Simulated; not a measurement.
**Charge state +1 of Sb_H in BeH2 (Ibam)**

One charge state (+1) of a substitutional impurity in BeH2 (Ibam), run in a cell of 72 host atoms with 1 H taken out and 1 Sb put in.

Program: an electronic-structure code. Level of theory: plane-wave PAW DFT, PBEsol; relaxation and single points of a defect supercell at fixed charge in a uniform background. Results are calculated unless marked as measured.

### 1. The starting structure

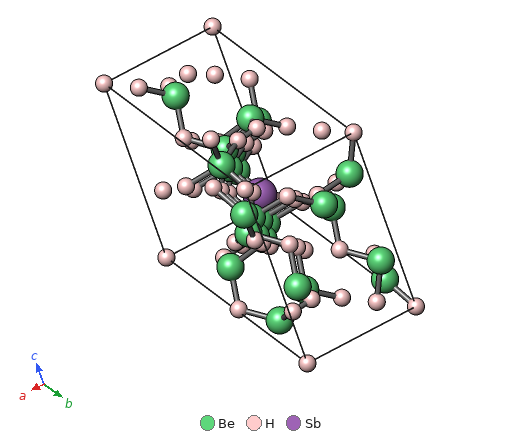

The cell as given, slightly off an axis (beryllium green, hydrogen pink, antimony purple). Bonds to atoms that aren't drawn are left out. Some periodic images of atoms are drawn too.

The cell holds 72 atoms: 24 Be, 47 H and 1 Sb. Cell: a = 11.555 Å, b = 8.530 Å, c = 9.625 Å, α = 78.8°, β = 46.4°, γ = 54.8°. It derives from BeH2 (space group Ibam). Nearest the centre at fractional (0.751, 0.403, 0.338): Sb64 at 0.00 Å, Be12 at 1.43 Å, Be4 at 1.44 Å, H32 at 2.13 Å, H39 at 2.32 Å, H52 at 2.33 Å, H48 at 2.38 Å, H69 at 2.41 Å. The cell carries charge +1.

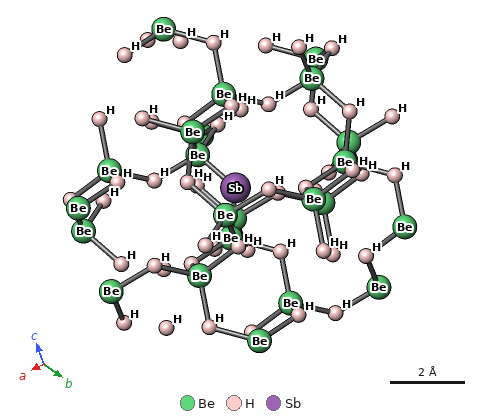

The atoms within 5 Å of the centre. Bonds to atoms that aren't drawn are left out.

Known beforehand: the electronic dielectric constant, (3.63, 3.74, 3.59), and the static one, (4.37, 5.16, 5.26), computed on the host (DFPT, PBEsol).

The cell's shortest repeat is 8.0 Å.

Spin is on, and the cell's moment is fixed at 3 μB.

### 2. Relaxing the atoms, PBEsol

Each atom starts 0.05 Å or so off its site in a random direction. Forces are taken at one point at (¼, ¼, ¼). The cell holds 1 electron fewer than the neutral one, with a uniform background that keeps it neutral on the whole. The moment is locked at 3 μB to get this spin state; other moments, where tried, are runs of their own.

Input file qp1_M3.relax/input.yaml:

```yaml
crystal:
  lattice:
    - [0.0, 8.75735955, 7.53777216]
    - [3.99332615, 0.0, 7.53777216]
    - [3.99332615, 8.75735955, 0.0]
  atoms:
    - { symbol: Be, position: [0.125, 0.625, 0.375] }
    - { symbol: Be, position: [0.375, 0.875, 0.625] }
    - { symbol: Be, position: [0.625, 0.125, 0.875] }
    - { symbol: Be, position: [0.875, 0.375, 0.125] }
    - { symbol: Be, position: [0.125, 0.625, 0.875] }
    - { symbol: Be, position: [0.375, 0.875, 0.125] }
    - { symbol: Be, position: [0.625, 0.125, 0.375] }
    - { symbol: Be, position: [0.875, 0.375, 0.625] }
    - { symbol: Be, position: [0.02468412, 0.47531588, 0.64340939] }
    - { symbol: Be, position: [0.27468412, 0.72531588, 0.89340939] }
    - { symbol: Be, position: [0.52468412, 0.97531588, 0.14340939] }
    - { symbol: Be, position: [0.77468412, 0.22531588, 0.39340939] }
    - { symbol: Be, position: [0.14340939, 0.35659061, 0.02468412] }
    - { symbol: Be, position: [0.39340939, 0.60659061, 0.27468412] }
    - { symbol: Be, position: [0.64340939, 0.85659061, 0.52468412] }
    - { symbol: Be, position: [0.89340939, 0.10659061, 0.77468412] }
    - { symbol: Be, position: [0.10659061, 0.89340939, 0.22531588] }
    - { symbol: Be, position: [0.35659061, 0.14340939, 0.47531588] }
    - { symbol: Be, position: [0.60659061, 0.39340939, 0.72531588] }
    - { symbol: Be, position: [0.85659061, 0.64340939, 0.97531588] }
    - { symbol: Be, position: [0.22531588, 0.77468412, 0.60659061] }
    - { symbol: Be, position: [0.47531588, 0.02468412, 0.85659061] }
    - { symbol: Be, position: [0.72531588, 0.27468412, 0.10659061] }
    - { symbol: Be, position: [0.97531588, 0.52468412, 0.35659061] }
    - { symbol: H, position: [0.16190418, 0.99209117, 0.24854513] }
    - { symbol: H, position: [0.41190418, 0.24209117, 0.49854513] }
    - { symbol: H, position: [0.66190418, 0.49209117, 0.74854513] }
    - { symbol: H, position: [0.91190418, 0.74209117, 0.99854513] }
    - { symbol: H, position: [0.00790883, 0.83809582, 0.40254049] }
    - { symbol: H, position: [0.25790883, 0.08809582, 0.65254049] }
    - { symbol: H, position: [0.50790883, 0.33809582, 0.90254049] }
    - { symbol: H, position: [0.75790883, 0.58809582, 0.15254049] }
    - { symbol: H, position: [0.24854513, 0.59745951, 0.66190418] }
    - { symbol: H, position: [0.49854513, 0.84745951, 0.91190418] }
    - { symbol: H, position: [0.74854513, 0.09745951, 0.16190418] }
    - { symbol: H, position: [0.99854513, 0.34745951, 0.41190418] }
    - { symbol: H, position: [0.09745951, 0.74854513, 0.99209117] }
    - { symbol: H, position: [0.34745951, 0.99854513, 0.24209117] }
    - { symbol: H, position: [0.59745951, 0.24854513, 0.49209117] }
    - { symbol: H, position: [0.84745951, 0.49854513, 0.74209117] }
    - { symbol: H, position: [0.21958051, 0.78041949, 0.46069034] }
    - { symbol: H, position: [0.46958051, 0.03041949, 0.71069034] }
    - { symbol: H, position: [0.71958051, 0.28041949, 0.96069034] }
    - { symbol: H, position: [0.96958051, 0.53041949, 0.21069034] }
    - { symbol: H, position: [0.21069034, 0.28930966, 0.46958051] }
    - { symbol: H, position: [0.46069034, 0.53930966, 0.71958051] }
    - { symbol: H, position: [0.71069034, 0.78930966, 0.96958051] }
    - { symbol: H, position: [0.96069034, 0.03930966, 0.21958051] }
    - { symbol: H, position: [0.03041949, 0.46958051, 0.78930966] }
    - { symbol: H, position: [0.28041949, 0.71958051, 0.03930966] }
    - { symbol: H, position: [0.53041949, 0.96958051, 0.28930966] }
    - { symbol: H, position: [0.78041949, 0.21958051, 0.53930966] }
    - { symbol: H, position: [0.03930966, 0.96069034, 0.78041949] }
    - { symbol: H, position: [0.28930966, 0.21069034, 0.03041949] }
    - { symbol: H, position: [0.53930966, 0.46069034, 0.28041949] }
    - { symbol: H, position: [0.78930966, 0.71069034, 0.53041949] }
    - { symbol: H, position: [0.15254049, 0.50145487, 0.25790883] }
    - { symbol: H, position: [0.40254049, 0.75145487, 0.50790883] }
    - { symbol: H, position: [0.65254049, 0.00145487, 0.75790883] }
    - { symbol: H, position: [0.90254049, 0.25145487, 0.00790883] }
    - { symbol: H, position: [0.00145487, 0.65254049, 0.58809582] }
    - { symbol: H, position: [0.25145487, 0.90254049, 0.83809582] }
    - { symbol: H, position: [0.50145487, 0.15254049, 0.08809582] }
    - { symbol: H, position: [0.75145487, 0.40254049, 0.33809582] }
    - { symbol: H, position: [0.24209117, 0.41190418, 0.84745951] }
    - { symbol: H, position: [0.49209117, 0.66190418, 0.09745951] }
    - { symbol: H, position: [0.74209117, 0.91190418, 0.34745951] }
    - { symbol: H, position: [0.99209117, 0.16190418, 0.59745951] }
    - { symbol: H, position: [0.08809582, 0.25790883, 0.00145487] }
    - { symbol: H, position: [0.33809582, 0.50790883, 0.25145487] }
    - { symbol: H, position: [0.58809582, 0.75790883, 0.50145487] }
    - { symbol: H, position: [0.83809582, 0.00790883, 0.75145487] }
  supercell: [1, 1, 1]
  defects: [{ substitution: { at: 63, symbol: Sb } }]
total_charge: 1
basis:
  ecutwfc: 420
  xc_grid: 2
hamiltonian:
  xc: pbesol
kpoints:
  mp_grid: { grid: [1, 1, 1], shift: [0.25, 0.25, 0.25] }
magnetization:
  spin_polarized: true
  initial_magnetization: 3
  spin_locking: { lock_magnetization: hard }
scf:
  occupations: { method: fixed }
  max_iter: 80
output:
  forces: true
  charged_corrections: { epsilon: [3.63, 3.74, 3.59], static_epsilon: [4.37, 5.16, 5.26] }
relax:
  f_tol: 0.02
  max_steps: 80
  random_displacement: { amplitude: 0.05, seed: 7011 }
checkpoint:
  write: "../qp1_M3.relax.run"
  compress: false
  write_wavefunctions: true
  write_every: 100000
```

The run is started by

```
> dft run input.yaml --threads 4 --pin off --max-ram 7536MiB --backend cpu --events-out ev --progress --plain --runs-dir out
```

Numbers of over 12 decimals in the logs are rounded to 6 here.

Log:

```text
[... repeated set-up lines and file paths are left out, and long positions are rounded to six places ...]
Engine: dft, aarch64-unknown-linux-gnu
Pseudopotentials: kind: paw
Pseudopotential: Be, paw, valence charge 2, recommended cutoff 420 eV (normal), Be.paw
Pseudopotential: H, paw, valence charge 1, recommended cutoff 420 eV (normal), H.paw
Pseudopotential: Sb, paw, valence charge 15, recommended cutoff 420 eV (normal), Sb.paw
Functional definition: PBEsol
  exchange = pbesol_x
  correlation = pbesol_c
Crystal: 72 atoms, lattice volume = 527.207 Å³
Basis set: ecut = 420 eV, 10305 PW (Γ), exchange–correlation on 160×120×144 points (8 copies of the dense FFT grid, shifted against one another)
Bands: 128, of which v1, the nominal top of the filled ones, is band 55 counted from 1 (54 counted from 0)
Symmetry: 1 space group operations
k-points: 1
Non-local potential: Be, projectors of the file, l = 0: 2, l = 1: 2, l = 2: 1
Non-local potential: H, projectors of the file, l = 0: 2, l = 1: 1
Non-local potential: Sb, projectors of the file, l = 0: 2, l = 1: 2, l = 2: 2, l = 3: 2
PAW form: soft (Blöchl's): semilocal exchange-correlation on the pseudo side does not see the compensation charge
PAW frozen core: Be, regenerated for the run's functional, and the local potential with it (the file was generated under x = pbe(κ = 0.804, μ = 0.219515), c = pbe(β = 0.066725))
PAW frozen core: Sb, regenerated for the run's functional, and the local potential with it (the file was generated under x = pbe(κ = 0.804, μ = 0.219515), c = pbe(β = 0.066725))
PAW one-centre angular grid: Be, 110 points (default); XC on 64 Gauss nodes
PAW one-centre angular grid: H, 110 points (default); XC on 64 Gauss nodes
PAW one-centre angular grid: Sb, 590 points (default); XC on 64 Gauss nodes
Initial density: superposition of atomic densities (chi_scale 0.1, normalization cell, long waves kept (reshape's long-wave potential 0.14 eV rms))
Starting moments: Σ|m| = 3 μB on 72 of 72 sites
Initial wavefunctions: pseudopotential atomic-orbital guess
Functional: x = pbesol(κ = 0.804, μ = 0.123457), c = pbesol(β = 0.046)
SCF iter   1: F=—  HF=-9304.516358 eV  |F-HF|=—  |Δ(HF+E_count)|=         —  Δρ=4.65e-2 (↑4.44e-2 ↓4.65e-2)  dr2=3.97e1  dr2_m=3.71e-1  M=3.000 μB ∫|m|=3.015 μB  β_m=0.30  ethr=3.10e-3  ⟨swp⟩=7.0  Hψ=992  notcnv=0  defer=140
preconditioner: auto → Resta (q_TF=auto, 2.098 Å⁻¹)  ε∞=2.6  [insulator: Δε(μ)=2.232 eV  Ē_g=12.644 eV  n_scr=78 (ndim 8)  ℏωp=16.1 eV  f_vac=0.000  ε∞_Penn≈2.6]
spin=Collinear: Resta preconditioning applied to the charge; magnetization (m = ρ↑ − ρ↓) channel mixes plain (no charge-response kernel on spin).
SCF iter   2: F=—  HF=-9297.293528 eV  |F-HF|=—  |Δ(HF+E_count)|=    7.22e0  Δρ=3.19e-2 (↑3.05e-2 ↓3.19e-2)  dr2=1.87e1  dr2_m=1.96e-1  M=3.000 μB ∫|m|=3.009 μB  β_m=0.62  ethr=3.10e-3  ⟨swp⟩=2.5  Hψ=390  notcnv=0  defer=141
SCF iter   3: F=—  HF=-9291.111889 eV  |F-HF|=—  |Δ(HF+E_count)|=    6.18e0  Δρ=2.62e-3 (↑2.62e-3 ↓2.49e-3)  dr2=1.69e-1  dr2_m=1.54e-3  M=3.000 μB ∫|m|=3.028 μB  β_m=0.65  ethr=3.10e-3  ⟨swp⟩=2.5  Hψ=314  notcnv=0  defer=143
SCF iter   4: F=—  HF=-9291.133686 eV  |F-HF|=—  |Δ(HF+E_count)|=   2.18e-2  Δρ=1.11e-3 (↑1.11e-3 ↓1.04e-3)  dr2=1.98e-2  dr2_m=1.79e-4  M=3.000 μB ∫|m|=3.034 μB  β_m=0.82  ethr=1.55e-4  ⟨swp⟩=2.5  Hψ=387  notcnv=0  defer=143
SCF iter   5: F=—  HF=-9291.151698 eV  |F-HF|=—  |Δ(HF+E_count)|=   1.80e-2  Δρ=1.43e-4 (↑1.39e-4 ↓1.43e-4)  dr2=5.18e-4  dr2_m=1.58e-6  M=3.000 μB ∫|m|=3.038 μB  β_m=0.86  ethr=1.82e-5  ⟨swp⟩=3.0  Hψ=224  notcnv=0  defer=143
SCF iter   6: F=—  HF=-9291.152240 eV  |F-HF|=—  |Δ(HF+E_count)|=   5.42e-4  Δρ=4.11e-5 (↑4.11e-5 ↓4.03e-5)  dr2=5.30e-5  dr2_m=3.84e-7  M=3.000 μB ∫|m|=3.038 μB  β_m=0.86  ethr=4.75e-7  ⟨swp⟩=2.0  Hψ=369  notcnv=0  defer=143
SCF iter   7: F=-9291.152277 eV  HF=-9291.152278 eV  |F-HF|=9.56e-7  |Δ(HF+E_count)|=   3.82e-5  Δρ=1.33e-5 (↑1.33e-5 ↓1.31e-5)  dr2=5.67e-6  dr2_m=3.60e-8  M=3.000 μB ∫|m|=3.038 μB  ethr=9.17e-9  ⟨swp⟩=4.5  Hψ=594  notcnv=0
SCF 1 converged in 7 iterations: F = -9291.152277 eV  dr2 = 5.67e-6
  greatest PAW one-centre occupation: 1.012 electrons in one spin orbital (limit 2), on the Sb atom at site 63 (counted from 0), in its partial waves of l = 2
relax step   1: F+E_penalty+E_count = -9291.15227674 eV  Δ(F+E_penalty+E_count) = +0.000e0 eV  max|allowed force component| = 3.930e1 eV/Å  Δτ_max = 0.0000 Å  (7 SCF iters, dr2 threshold 1.00e-5 eV, accepted)
[... the SCF cycles and remarks between the steps are left out from here to the last step ...]
relax step   2: F+E_penalty+E_count = -9303.96815863 eV  Δ(F+E_penalty+E_count) = -1.282e1 eV  max|allowed force component| = 1.719e1 eV/Å  Δτ_max = 0.1933 Å  (6 SCF iters, dr2 threshold 1.00e-4 eV, accepted)
relax step   3: F+E_penalty+E_count = -9309.65760128 eV  Δ(F+E_penalty+E_count) = -5.689e0 eV  max|allowed force component| = 5.717e0 eV/Å  Δτ_max = 0.1940 Å  (6 SCF iters, dr2 threshold 1.00e-4 eV, accepted)
relax step   4: F+E_penalty+E_count = -9311.57912908 eV  Δ(F+E_penalty+E_count) = -1.922e0 eV  max|allowed force component| = 1.184e0 eV/Å  Δτ_max = 0.1968 Å  (5 SCF iters, dr2 threshold 1.00e-4 eV, accepted)
relax step   5: F+E_penalty+E_count = -9311.88033888 eV  Δ(F+E_penalty+E_count) = -3.012e-1 eV  max|allowed force component| = 4.843e-1 eV/Å  Δτ_max = 0.2000 Å  (6 SCF iters, dr2 threshold 8.76e-5 eV, accepted)
relax step   6: F+E_penalty+E_count = -9312.03050838 eV  Δ(F+E_penalty+E_count) = -1.502e-1 eV  max|allowed force component| = 3.200e-1 eV/Å  Δτ_max = 0.2000 Å  (6 SCF iters, dr2 threshold 1.47e-5 eV, accepted)
relax step   7: F+E_penalty+E_count = -9312.05216740 eV  Δ(F+E_penalty+E_count) = -2.166e-2 eV  max|allowed force component| = 3.414e-1 eV/Å  Δτ_max = 0.2000 Å  (6 SCF iters, dr2 threshold 1.71e-5 eV, accepted)
relax step   8: F+E_penalty+E_count = -9312.06030485 eV  Δ(F+E_penalty+E_count) = -8.137e-3 eV  max|allowed force component| = 2.337e-1 eV/Å  Δτ_max = 0.2000 Å  (5 SCF iters, dr2 threshold 5.09e-5 eV, accepted)
relax step   9: F+E_penalty+E_count = -9312.03924194 eV  Δ(F+E_penalty+E_count) = +2.106e-2 eV  max|allowed force component| = 3.365e-1 eV/Å  Δτ_max = 0.2000 Å  (6 SCF iters, dr2 threshold 2.56e-5 eV, rejected (line search))
relax step  10: F+E_penalty+E_count = -9312.09287835 eV  Δ(F+E_penalty+E_count) = -3.257e-2 eV  max|allowed force component| = 3.791e-2 eV/Å  Δτ_max = 0.1000 Å  (7 SCF iters, accepted)
SCF iter   1: F=—  HF=-9312.098438 eV  |F-HF|=—  |Δ(HF+E_count)|=         —  Δρ=9.78e-4 (↑9.11e-4 ↓9.78e-4)  dr2=1.28e-2  dr2_m=1.17e-4  M=3.000 μB ∫|m|=3.043 μB  β_m=0.30  ethr=1.17e-4  ⟨swp⟩=5.0  Hψ=455  notcnv=0  defer=143
SCF iter   2: F=—  HF=-9312.096792 eV  |F-HF|=—  |Δ(HF+E_count)|=   1.65e-3  Δρ=6.92e-4 (↑6.43e-4 ↓6.92e-4)  dr2=6.14e-3  dr2_m=6.65e-5  M=3.000 μB ∫|m|=3.043 μB  β_m=0.64  ethr=1.17e-5  ⟨swp⟩=1.5  Hψ=274  notcnv=0  defer=143
SCF iter   3: F=—  HF=-9312.095430 eV  |F-HF|=—  |Δ(HF+E_count)|=   1.36e-3  Δρ=4.13e-5 (↑3.79e-5 ↓4.13e-5)  dr2=2.48e-5  dr2_m=1.27e-6  M=3.000 μB ∫|m|=3.043 μB  β_m=0.68  ethr=5.63e-6  ⟨swp⟩=2.5  Hψ=221  notcnv=0  defer=143
SCF iter   4: F=—  HF=-9312.095425 eV  |F-HF|=—  |Δ(HF+E_count)|=   5.09e-6  Δρ=1.11e-5 (↑1.11e-5 ↓9.97e-6)  dr2=1.87e-6  dr2_m=1.56e-7  M=3.000 μB ∫|m|=3.043 μB  β_m=0.79  ethr=2.28e-8  ⟨swp⟩=2.5  Hψ=229  notcnv=0  defer=136
iter 5 did not close the SCF: its close was put off for a magnetic moment that had not settled (scf_convergence_deferred on its scf_iter line)
SCF iter   5: F=-9312.095426 eV  HF=-9312.095426 eV  |F-HF|=6.50e-8  |Δ(HF+E_count)|=   1.15e-6  Δρ=2.53e-6 (↑2.18e-6 ↓2.53e-6)  dr2=9.89e-8  dr2_m=5.92e-9  M=3.000 μB ∫|m|=3.043 μB  β_m=0.85  ethr=9.17e-11  ⟨swp⟩=3.0  Hψ=621  notcnv=0
SCF iter   6: F=-9312.095426 eV  HF=-9312.095426 eV  |F-HF|=4.61e-9  |Δ(HF+E_count)|=   8.64e-8  Δρ=5.09e-7 (↑5.09e-7 ↓4.92e-7)  dr2=5.83e-9  dr2_m=1.79e-10  M=3.000 μB ∫|m|=3.043 μB  ethr=9.07e-11  ⟨swp⟩=1.5  Hψ=544  notcnv=0
SCF 11 converged in 6 iterations: F = -9312.095426 eV  dr2 = 5.83e-9
relax step  11: F+E_penalty+E_count = -9312.09542631 eV  Δ(F+E_penalty+E_count) = -2.548e-3 eV  max|allowed force component| = 1.608e-2 eV/Å  Δτ_max = 0.0322 Å  (6 SCF iters, accepted)
NSCF: frozen V_eff on 1 k-points
the band table was solved once a step of the walk had ended and its energy, with any forces and stress, was formed, with the checks that follow a solve (1723 applications of the Hamiltonian). They found nothing against the state; [...]
SCF converged after 6 iterations
Stability checked in part: among states of this total moment the steps that led to this state did not find it unstable. No probe was made; neither looks for a lower state of another moment (fixed_total_moment; see scf.lower_state_search)
Magnetization: 3.0000 μB (56.0000 up, 53.0000 down)
Absolute magnetization: 3.0509 μB (∫|ρ↑−ρ↓|, with the PAW one-centre terms)
Spin contamination: 0.0036 ħ² per cell (⟨S²⟩ above its minimum at these occupations)
Per-site moments (μB) at R_I (Å): [(0.00442878, 0.589416), (0.00508523, 0.590325), (0.00172418, 0.590945), [... 69 left out ...]
Free energy (F): -9312.095426 eV
Harris-Foulkes:  -9312.095426 eV  (|F-HF|=4.61e-9)
Internal energy: -9312.095426 eV  (E = F + TS)
E sigma→0 (E₀):  -9312.095426 eV
Fermi energy:    2.365045 (↑ 2.365045, ↓ -0.286704) eV
--- Per-component energies (eV) ---
  E_band       = -535.392596
  E_kinetic    = 1326.079471
  E_local      = -3337.275152  (includes V_loc(G=0)·N_el)
  E_nonlocal   = 546.383686
  E_hartree    = 1299.632275
  E_xc         = -1006.090296
  E_vxc        = -1113.934173  (∫ρ·V_xc dr)
  E_paw        = -5896.347084  (= ΣΔE_a)
  E_vpaw       = -555.850955  (= ΣTr[D̂ρ^β])
  E_aug_tail   = -0.059879  (compensation charges beyond the density's cutoff)
  E_ewald      = -2244.979056
  E_core_change = 0.560609  (= ΣΔE_core)
  E_smearing   = -0.000000  (= −TS)
  E_closure    = -0.000000  (closes the sum)
  E_deformation_potential = 9.877888  (in the stress; not in F)
  Σ components = -9312.095426   (vs F -9312.095426, Δ=0.00e0)
--- Forces (eV/Å), atoms counted from 1 ---
  atom   1  Be    -0.00094846    -0.00221497    -0.00726420
  atom   2  Be     0.00812391    -0.00487741     0.00314835
  [... 1 atom left out ...]
  atom   4  Be     0.00843652     0.00256753    -0.01571920
  [... 7 atoms left out ...]
  atom  12  Be     0.01264232     0.00094301    -0.00980547
  [... 19 atoms left out ...]
  atom  32  H     -0.00511504    -0.00210070     0.00626783
  [... 6 atoms left out ...]
  atom  39  H      0.00410206     0.00188191     0.00232516
  [... 6 atoms left out ...]
  atom  46  H      0.00024195     0.00453707    -0.00567315
  [... 1 atom left out ...]
  atom  48  H     -0.00059645    -0.00058332     0.00044015
  [... 3 atoms left out ...]
  atom  52  H     -0.00864776    -0.01108555    -0.00140140
  [... 7 atoms left out ...]
  atom  60  H      0.00631484     0.00038811     0.00031178
  [... 3 atoms left out ...]
  atom  64  Sb    -0.01608332    -0.00415810     0.00252432
  [... 4 atoms left out ...]
  atom  69  H      0.00399161     0.00251087    -0.00293944
  [... 3 atoms left out ...]
  max |Σ_I F_I| component: 1.51e-5 eV/Å
--- Charged-cell corrections in eV (Makov–Payne, q = +1.000 e, ε = [4.370, 5.160, 5.260]) ---
  F (periodic)     = -9312.095426  (uncorrected; the corrections below are reported, never added to it)
  E_corr1          = +0.519439  (monopole, q²α_M/2ε̄L, of the cell on which ε is isotropic)
  F Makov-Payne    = -9311.575987  (F + E_corr1; no measured alignment; for a localised charge, not one spread in a band: unchecked)
  no potential alignment in this run, which stands beside a crystal: run the host's input off dft write-host-input, and read the two finished runs by dft place-levels (neither reads a slab, a wire or a sheet, whose cell leaves a vacuum)
--- Band table (eV) ---
  k-point 0 ↑: bands = ["-26.4408", "-26.4260", "-26.3924", "-26.3760", [... 120 left out ...] "13.1006", "13.1978", "13.3120", "13.4085"]
  k-point 0 ↓: bands = ["-26.2271", "-26.2209", "-26.1677", "-26.1432", [... 120 left out ...] "13.2001", "13.2878", "13.4106", "13.5283"]
--- Relaxed structure (11 steps of the walk, 10 accepted, 0 SCFs on fresh bases) ---
  F+E_penalty+E_count = -9312.09542631 eV   max|allowed force component| = 1.608e-2 eV/Å
  atoms:
    - { symbol: Be, position: [0.130946, 0.615083, 0.374981] }
    - { symbol: Be, position: [0.356832, 0.899166, 0.636222] }
    [... 1 atom left out ...]
    - { symbol: Be, position: [0.941245, 0.381853, -0.006545] }
    [... 7 atoms left out ...]
    - { symbol: Be, position: [0.777131, 0.139087, 0.444915] }
    [... 19 atoms left out ...]
    - { symbol: H, position: [0.782642, 0.596288, 0.116502] }
    [... 6 atoms left out ...]
    - { symbol: H, position: [0.589949, 0.212469, 0.524382] }
    [... 6 atoms left out ...]
    - { symbol: H, position: [0.442516, 0.529220, 0.747923] }
    [... 1 atom left out ...]
    - { symbol: H, position: [0.960740, 0.020753, 0.233412] }
    [... 3 atoms left out ...]
    - { symbol: H, position: [0.769193, 0.181404, 0.587559] }
    [... 7 atoms left out ...]
    - { symbol: H, position: [0.912701, 0.266458, -0.051050] }
    [... 3 atoms left out ...]
    - { symbol: Sb, position: [0.719591, 0.450765, 0.373145] }
    [... 4 atoms left out ...]
    - { symbol: H, position: [0.111490, 0.257724, -0.035975] }
    [... 3 atoms left out ...]
```

Elapsed: 51 s, on 4 threads of Arm Neoverse V2, shared host; peak memory 1.2 GiB.

(Part 1 of 2 ends here.)

[Logs are printed without paths, hosts, clocks, repeated set-up lines and the standing remarks that a program may print on its own settings, such as how far it seeks lower states.]

[Hosts, paths, dates, database ids (printed as entryN), source tags and the programs' standing remarks are cut or masked in the printed files.]

[A defect's name tells the site on which it was built; relaxed atoms can leave that site.]

[For some hosts the program warned that the k-mesh of the response run may be too coarse for force constants and the static dielectric constant; such warnings are not shown here.]
